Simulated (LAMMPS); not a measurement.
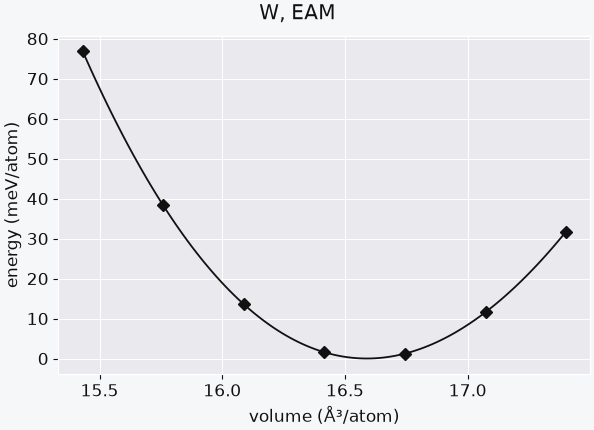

The figure shows the energy against volume for W, space group Pm-3n (No. 223).

Structure:
```yaml
crystal:
  lattice:
    - [5.08300, 0.00000, 0.00000]
    - [0.00000, 5.08300, 0.00000]
    - [0.00000, 0.00000, 5.08300]
  atoms:
    - { symbol: W, position: [0.50000, 0.25000, 0.00000] }
    - { symbol: W, position: [0.50000, 0.75000, 0.00000] }
    - { symbol: W, position: [0.75000, 0.00000, 0.50000] }
    - { symbol: W, position: [0.25000, 0.00000, 0.50000] }
    - { symbol: W, position: [0.00000, 0.50000, 0.75000] }
    - { symbol: W, position: [0.00000, 0.50000, 0.25000] }
    - { symbol: W, position: [0.50000, 0.50000, 0.50000] }
    - { symbol: W, position: [0.00000, 0.00000, 0.00000] }
```

How it was computed, with LAMMPS 22 Jul 2025 update 4: interatomic potential or force field; energies at scaled volumes of the given cell, shape and fractions fixed unless a setting frees them, counted from the fit's minimum, third-order Birch-Murnaghan fit.

```tsv
setting	value
method	EAM
potentials	Zhou04_create_eam
```

From this curve and the settings, what does the calculation give for the pressure at the same points?

The pressure falls from 22.43 GPa at volume 15.43 Å³/atom to −12.10 GPa at 17.40 Å³/atom, and changes sign near 16.59 Å³/atom.

```tsv
volume (Å³/atom)	pressure (GPa)
15.43	22.43
15.76	15.36
16.09	8.88
16.42	2.94
16.74	-2.51
17.07	-7.51
17.40	-12.10
```

Run time: the LAMMPS run behind this took 0.09 s on one thread of Arm Neoverse V2. The host was shared with other jobs.
